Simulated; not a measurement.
Single-point calculation of Al8H

The run: single-point calculation of Al8H (slab, 9 atoms in the cell). Method and program: DFT, PBE, plane waves, PAW, PAW set soft_1, no spin polarisation.

The structure derives from a Materials Project entry. Some settings of this run were made unusual or wrong on purpose.

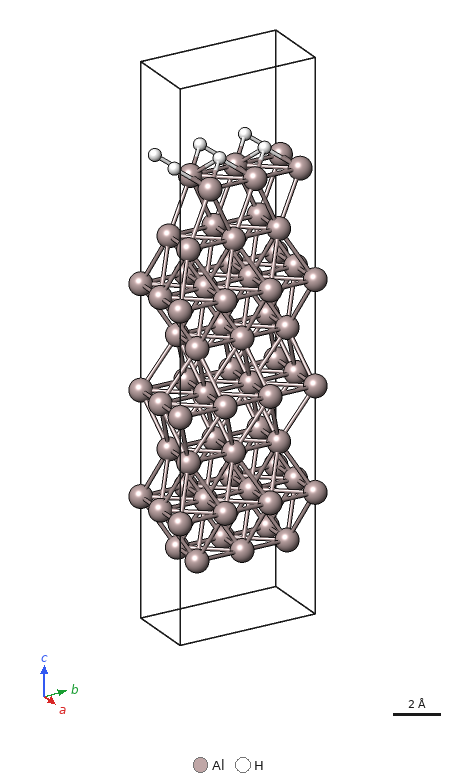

The structure as given in the input (ball-and-stick view of the 2 × 3 repeat of the cell, with the vacuum cut short, seen slightly off an axis). An atom can appear more than once, as a periodic image. Near neighbours in the periodic cell (some may lie outside the picture): Al has 9 Al at 2.85 to 2.87 Å; Al has 12 Al at 2.85 to 2.88 Å; Al has 11 Al at 2.81 to 2.88 Å; Al has 8 Al at 2.81 to 2.85 Å and 3 H at 1.91 to 1.99 Å; H has 3 Al at 1.91 to 1.99 Å.

### Input
```yaml
crystal:
  lattice:
    - [2.8535431553, 0.0, 0.0]
    - [-1.4267715776, 2.4712408633, 0.0]
    - [0.0, 0.0, 31.9749291745]
  atoms:
    - { symbol: Al, position: [0.3333333333, 0.6666666666, 0.1250980097] }
    - { symbol: Al, position: [0.0, 0.0, 0.1984481219] }
    - { symbol: Al, position: [0.6666666667, 0.3333333334, 0.2717982342] }
    - { symbol: Al, position: [0.0, 0.0, 0.3451483464] }
    - { symbol: Al, position: [0.3333333333, 0.6666666666, 0.4179223923] }
    - { symbol: Al, position: [0.0, 0.0, 0.4916598226] }
    - { symbol: Al, position: [0.6666666667, 0.3333333334, 0.5654146322] }
    - { symbol: Al, position: [-0.3574255339, -0.1787127669, 0.6411317903] }
    - { symbol: H, position: [0.3333333333, 0.1666666667, 0.673038864] }
basis:
  ecutwfc: 30
kpoints:
  mp_grid: { grid: [9, 9, 1] }
hamiltonian:
  xc: pbe
  pseudopotentials: { kind: paw, paw: { folder: soft_1 } }
scf:
  occupations: { method: gaussian, width: 0.1 }
  max_iter: 100
output:
  forces: true
  eigenvalues: true
efield:
  axis: 3
  dipole_correction: true
  ramp_width: 0.04
```

Hardware: 1 thread of Arm Neoverse V1, 24 GiB of memory available, shared host.

Launch command:
```bash
dft run input.yaml --threads 1 --pin off --max-ram 3072MiB --backend cpu --events-out ev --progress --plain --runs-dir out
```

### What the program printed
```
Warning: basis.ecutwfc = 30 eV is below the records' recommended 420 eV, and the density's cutoff is lower with it unless basis.ecutrho_ratio is high enough to keep the records' density cutoff: compare with a run at a higher cutoff
Engine: dft, aarch64-unknown-linux-gnu
Pseudopotentials: kind: paw
Pseudopotential: Al, paw, valence charge 3, recommended cutoff 420 eV (normal), [file]
Pseudopotential: H, paw, valence charge 1, recommended cutoff 420 eV (normal), [file]
Functional definition: PBE
  parameter kappa = 0.804
  parameter beta = 0.06672455060314922
  exchange = pbe_x(kappa = kappa, mu = beta*pi^2/3)
  correlation = pbe_c(beta = beta)
Crystal: 9 atoms, lattice volume = 225.481 Å³
Basis set: ecut = 30 eV, 107 PW (Γ), exchange–correlation on 16×16×120 points (8 copies of the dense FFT grid, shifted against one another)
Bands: 22, of which v1, the nominal top of the filled ones, is band 13 counted from 1 (12 counted from 0)
Symmetry: 2 space group operations
Space group: Cm (ITA 8), of the structure as read, at distance tolerance 6.1e-5 Å
k-points: 25 of 81 (time reversal used)
Non-local potential: Al, projectors of the file, l = 0: 2, l = 1: 2, l = 2: 1
Non-local potential: H, projectors of the file, l = 0: 2, l = 1: 1
PAW form: soft (Blöchl's): semilocal exchange-correlation on the pseudo side does not see the compensation charge
PAW one-centre angular grid: Al, 110 points (default); XC on 64 Gauss nodes
PAW one-centre angular grid: H, 110 points (default); XC on 64 Gauss nodes
Initial density: superposition of atomic densities (neutral atoms: chi_scale 0, normalization atom)
Initial wavefunctions: pseudopotential atomic-orbital guess
Functional: x = pbe(κ = 0.804, μ = 0.2195149727645171), c = pbe(β = 0.06672455060314922)
SCF iter   1: F=—  HF=-4298.277268 eV  |F-HF|=—  |Δ(HF+E_count)|=         —  Δρ=3.62e-2  dr2=1.60e1  ethr=3.10e-3  p=-0.002 e·Å  D=-1.36e-3 V/Å  ΔV_dip=0.04 eV  dr2_dipole=2.38e-1  V_vac-E_F(+/−)=5.91/5.87 eV  ⟨swp⟩=3.3  Hψ=2574  notcnv=0
efield: sawtooth ramp at fractional position 0.8791 (placed from the atoms, in the widest stretch of the axis that holds none; the zero of the levels goes with the place), width 0.0400; the density the first Hamiltonian is built on has a dipole p = -0.002 e·Å; the dipole correction subtracts the counter field D = -1.36e-3 V/Å, which shifts the + side's vacuum level by +0.04 eV against the − side's; the planar-averaged density in the ramp window peaks in size at 5.2e-4 e/Å³
preconditioner: auto → LDOS  [metal: Δε(μ)=0.053 eV  Ē_g=7.761 eV  σ=0.100 eV  W_gap=0.29  n_scr=18 (ndim 8)  ℏωp=12.4 eV  f_vac=0.308  D(μ)=3.62/eV (n_scr^D=16)  β→1.0]
SCF iter   2: F=—  HF=-4297.770415 eV  |F-HF|=—  |Δ(HF+E_count)|=   5.07e-1  Δρ=9.99e-3  dr2=1.54e1  ethr=3.10e-3  p=0.053 e·Å  D=4.23e-2 V/Å  ΔV_dip=-1.35 eV  dr2_dipole=1.44e1  V_vac-E_F(+/−)=2.71/3.95 eV  ⟨swp⟩=2.9  Hψ=1271  notcnv=0  defer=82
SCF iter   3: F=—  HF=-4297.518255 eV  |F-HF|=—  |Δ(HF+E_count)|=   2.52e-1  Δρ=3.40e-3  dr2=4.47e-1  ethr=3.10e-3  p=-0.004 e·Å  D=-3.04e-3 V/Å  ΔV_dip=0.10 eV  dr2_dipole=4.20e-1  V_vac-E_F(+/−)=4.29/4.18 eV  ⟨swp⟩=2.8  Hψ=993  notcnv=0  defer=75
SCF iter   4: F=—  HF=-4297.520253 eV  |F-HF|=—  |Δ(HF+E_count)|=   2.00e-3  Δρ=1.74e-3  dr2=7.33e-1  ethr=1.79e-3  p=-0.007 e·Å  D=-5.44e-3 V/Å  ΔV_dip=0.17 eV  dr2_dipole=8.25e-1  V_vac-E_F(+/−)=4.17/4.00 eV  ⟨swp⟩=1.3  Hψ=692  notcnv=0  defer=74
SCF iter   5: F=—  HF=-4297.514309 eV  |F-HF|=—  |Δ(HF+E_count)|=   5.94e-3  Δρ=9.75e-4  dr2=1.85e-1  ethr=1.79e-3  p=-0.004 e·Å  D=-3.20e-3 V/Å  ΔV_dip=0.10 eV  dr2_dipole=2.07e-1  V_vac-E_F(+/−)=4.11/4.01 eV  ⟨swp⟩=1.2  Hψ=480  notcnv=0  defer=74
SCF iter   6: F=—  HF=-4297.512510 eV  |F-HF|=—  |Δ(HF+E_count)|=   1.80e-3  Δρ=2.06e-4  dr2=5.84e-3  ethr=7.40e-4  p=0.004 e·Å  D=3.47e-3 V/Å  ΔV_dip=-0.11 eV  dr2_dipole=6.09e-3  V_vac-E_F(+/−)=3.95/4.07 eV  ⟨swp⟩=1.5  Hψ=505  notcnv=0  defer=74
SCF iter   7: F=—  HF=-4297.512395 eV  |F-HF|=—  |Δ(HF+E_count)|=   1.15e-4  Δρ=7.28e-5  dr2=6.53e-4  ethr=2.34e-5  p=0.003 e·Å  D=2.13e-3 V/Å  ΔV_dip=-0.07 eV  dr2_dipole=6.61e-4  V_vac-E_F(+/−)=4.00/4.07 eV  ⟨swp⟩=1.8  Hψ=640  notcnv=0  defer=74
SCF iter   8: F=—  HF=-4297.512387 eV  |F-HF|=—  |Δ(HF+E_count)|=   7.72e-6  Δρ=2.87e-5  dr2=3.82e-5  ethr=2.61e-6  p=0.003 e·Å  D=2.27e-3 V/Å  ΔV_dip=-0.07 eV  dr2_dipole=3.98e-5  V_vac-E_F(+/−)=4.00/4.08 eV  ⟨swp⟩=1.7  Hψ=576  notcnv=0  defer=74
SCF iter   9: F=—  HF=-4297.456582 eV  |F-HF|=—  |Δ(HF+E_count)|=   5.58e-2  Δρ=2.27e-4  dr2=1.00e-3  ethr=1.53e-7  p=0.003 e·Å  D=2.32e-3 V/Å  ΔV_dip=-0.07 eV  dr2_dipole=3.42e-4  V_vac-E_F(+/−)=4.00/4.08 eV  ⟨swp⟩=3.4  Hψ=1205  notcnv=0  defer=74
SCF iter  10: F=—  HF=-4297.456508 eV  |F-HF|=—  |Δ(HF+E_count)|=   7.44e-5  Δρ=4.80e-5  dr2=1.43e-5  ethr=1.53e-7  p=0.003 e·Å  D=2.27e-3 V/Å  ΔV_dip=-0.07 eV  dr2_dipole=9.34e-10  V_vac-E_F(+/−)=4.01/4.09 eV  ⟨swp⟩=2.1  Hψ=789  notcnv=0  defer=74
SCF iter  11: F=—  HF=-4297.456527 eV  |F-HF|=—  |Δ(HF+E_count)|=   1.92e-5  Δρ=9.25e-5  dr2=1.57e-4  ethr=5.70e-8  p=0.003 e·Å  D=2.28e-3 V/Å  ΔV_dip=-0.07 eV  dr2_dipole=5.99e-5  V_vac-E_F(+/−)=4.01/4.09 eV  ⟨swp⟩=2.8  Hψ=776  notcnv=0  defer=74  recentre
SCF iter  12: F=—  HF=-4297.456521 eV  |F-HF|=—  |Δ(HF+E_count)|=   5.97e-6  Δρ=6.10e-5  dr2=7.40e-5  ethr=5.70e-8  p=0.003 e·Å  D=2.29e-3 V/Å  ΔV_dip=-0.07 eV  dr2_dipole=3.30e-5  V_vac-E_F(+/−)=4.01/4.09 eV  ⟨swp⟩=1.3  Hψ=555  notcnv=0  defer=74
SCF iter  13: F=—  HF=-4297.456517 eV  |F-HF|=—  |Δ(HF+E_count)|=   4.38e-6  Δρ=1.50e-5  dr2=4.39e-6  ethr=5.70e-8  p=0.003 e·Å  D=2.29e-3 V/Å  ΔV_dip=-0.07 eV  dr2_dipole=1.88e-6  V_vac-E_F(+/−)=4.02/4.10 eV  ⟨swp⟩=2.0  Hψ=674  notcnv=0  defer=74
SCF iter  14: F=-4297.456516 eV  HF=-4297.456517 eV  |F-HF|=8.85e-8  |Δ(HF+E_count)|=   2.51e-7  Δρ=1.63e-6  dr2=6.51e-8  ethr=4.00e-10  p=0.003 e·Å  D=2.29e-3 V/Å  ΔV_dip=-0.07 eV  dr2_dipole=3.02e-8  V_vac-E_F(+/−)=4.02/4.10 eV  ⟨swp⟩=15.6  Hψ=3497  notcnv=0
WARN: efield: at this solve's end the planar-averaged density reaches 8.25e-5 e/Å³ inside the ramp window [0.8478, 0.9503] (bound 1e-5 e/Å³); the window's nearer edge stands 5.59 Å from this solve's nearest atom along the axis. Its work functions, free energy, forces, stress, dipole, levels and responses can be off, and this figure does not tell by how much. A short vacuum, a low `basis.ecutwfc` or `basis.ecutrho_ratio` and negative occupations (`scf.occupations.method`) can put density there. See the manual's quickstart, § The vacuum guard
SCF 1 converged in 14 iterations: F = -4297.456516 eV  dr2 = 6.51e-8
  greatest PAW one-centre occupation: 0.275 electrons in one spin orbital (limit 2), on the Al atom at site 6 (counted from 0), in its partial waves of l = 0
```

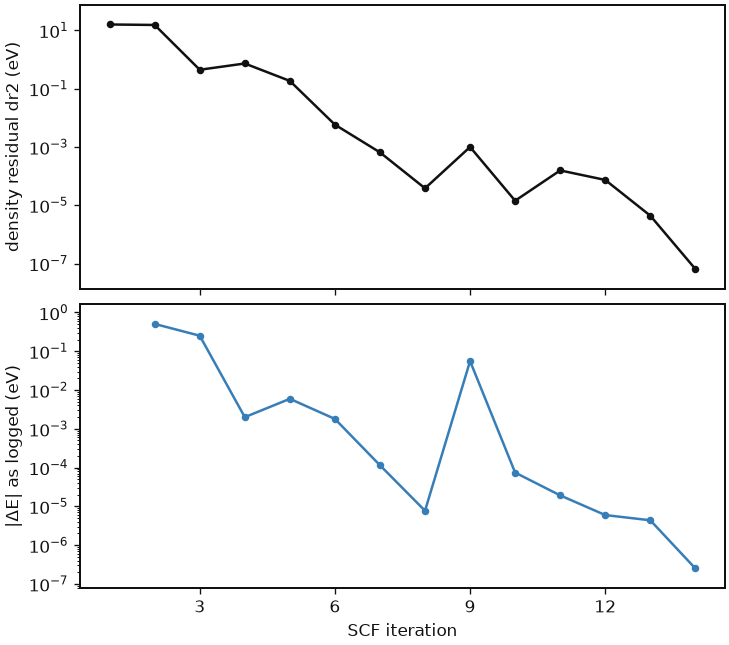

Convergence of the self-consistent field: density residual dr2 and size of the energy change against the SCF iteration. The residual falls unevenly and jumps up by a factor of two or more 2 times on the way down.

```
SCF converged after 14 iterations
Free energy (F): -4297.456516 eV
Harris-Foulkes:  -4297.456517 eV  (|F-HF|=8.85e-8)
Internal energy: -4297.430750 eV  (E = F + TS)
E sigma→0 (E₀):  -4297.443633 eV
Entropy (-TS):   -0.025766 eV (-2.863 meV/atom)
Fermi energy:    3.740405 eV
Dipole field:    D = 0.002512 V/Å  (p = 0.003130 e·Å, saw-weighted, corrected)
Work function:   Φ+ = 4.0126 eV (in doubt: plateau slope 2.5e-2 eV/Å)   Φ− = 4.1016 eV (in doubt: plateau slope 2.5e-2 eV/Å)
Levels:          The Fermi level and band energies are counted from a zero that moves with the ramp; work functions are not
Vacuum region:   at the solve's end the planar-averaged density reaches 8.25e-5 e/Å³ inside the ramp window [0.8478, 0.9503] (bound 1e-5 e/Å³)
--- Per-component energies (eV) ---
  E_band       = -24.188185
  E_kinetic    = 179.264548
  E_local      = -6440.764783  (includes V_loc(G=0)·N_el)
  E_nonlocal   = 87.582573
  E_hartree    = 3209.831968
  E_xc         = -305.835827
  E_vxc        = -238.104606  (∫ρ·V_xc dr)
  E_paw        = -3759.738353  (= ΣΔE_a)
  E_vpaw       = -31.753951  (= ΣTr[D̂ρ^β])
  E_aug_tail   = -0.072816  (compensation charges beyond the density's cutoff)
  E_efield     = 0.000004  (sawtooth field / dipole correction)
  E_vefield    = 0.010756  (∫n·V_field dr)
  E_ewald      = 2732.301936
  E_smearing   = -0.025766  (= −TS)
  E_closure    = -0.000000  (closes the sum)
  Σ components = -4297.456516   (vs F -4297.456516, Δ=0.00e0)
--- Forces (eV/Å), atoms counted from 1 ---
  atom   1  Al    -0.00015945    -0.00009206    -0.10512419
  atom   2  Al    -0.00007971    -0.00004602    -0.10222737
  atom   3  Al    -0.00667821    -0.00385567    -0.06535910
  atom   4  Al     0.00733907     0.00423721     0.00663145
  atom   5  Al    -0.04878897    -0.02816833     0.16178102
  atom   6  Al     0.00495883     0.00286298     0.02297324
  atom   7  Al     0.14415927     0.08323039    -0.00663044
  atom   8  Al     0.20409220     0.11783269    -1.77863454
  atom   9  H     -0.31907379    -0.18421734     1.82383892
  max |Σ_I F_I| component: 4.28e-2 eV/Å
--- Band table (eV; the first three rows and the last of 25) ---
  k-point 0: bands = ["-8.0159", "-7.7918", "-7.3789", "-6.7576", "-5.9562", "-4.9521", "-3.7703", "-2.4037", "-1.0022", "0.6677", "2.3517", "4.0863", "5.6359", "6.7726", "7.1276", "8.2824", "8.3516", "10.2238", "10.2690", "12.6041", "12.6272", "14.6477"]
  k-point 1: bands = ["-7.6659", "-7.4634", "-7.0224", "-6.4088", "-5.6269", "-4.5933", "-3.4022", "-2.0392", "-0.6754", "1.0165", "2.7001", "4.4121", "5.9349", "7.0391", "7.4324", "8.5713", "8.6206", "10.4175", "10.4935", "11.1697", "11.3599", "11.6467"]
  k-point 2: bands = ["-6.7272", "-6.5402", "-6.1099", "-5.4932", "-4.6872", "-3.6533", "-2.4611", "-1.1190", "0.2177", "1.9208", "3.5254", "5.0933", "6.4771", "7.0663", "7.4744", "7.7507", "8.0122", "8.2246", "8.6429", "8.8640", "9.4239", "9.7310"]
  k-point 24: bands = ["-2.8674", "-1.4167", "-1.3600", "-1.1219", "-1.0209", "-0.6987", "-0.5265", "-0.1459", "0.4088", "0.9566", "1.3536", "1.5794", "2.6936", "3.0966", "3.8889", "4.4027", "5.1903", "5.2263", "6.1594", "6.4696", "6.6864", "7.5032"]
```

### What the run reported

```csv
quantity,value
outcome,converged
electrons treated,25
free energy,−4297.4565 eV
Fermi energy,3.740 eV
gap on the k-point mesh,none (metallic)
largest force (length of the vector),1.861 eV/Å
wall time,1.4 s
peak memory,0.22 GiB
```

### What went wrong

A setting was made wrong on purpose: a cutoff far too low (`basis.ecutwfc`). The plane-wave basis is far from complete, so energies, forces and above all the stress are wrong. The run converged all the same; its numbers are those of the faulty input and shouldn't be used. Notes on the run: the cutoff is below the recommended one; the density in the vacuum is higher than it should be, so vacuum levels may be off.
